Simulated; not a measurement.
# SrMg₂ seen along its three axes

SrMg₂ (space group P6₃/mmc, No. 194); a = 6.488 Å and c = 10.337 Å. This is the relaxed structure, by r²SCAN.

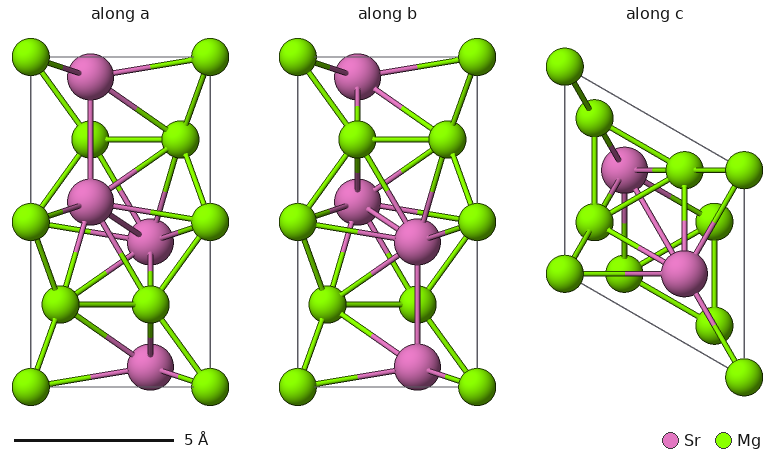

Down c the outline of the cell is a rhombus with angles of 60° and 120°, 6.49 Å on a side. The other two views show the cell's height c = 10.34 Å.

Atoms that lie behind one another merge in such a view: the 22 balls drawn show at 14 places down a, 14 places down b and 12 places down c.

Cost of the run (cell relaxation, r2SCAN, SrMg2, 12 atoms, k-mesh 6×6×4, cutoff 500 eV): 68 s of wall time on 4 threads of Arm Neoverse V2, shared host.
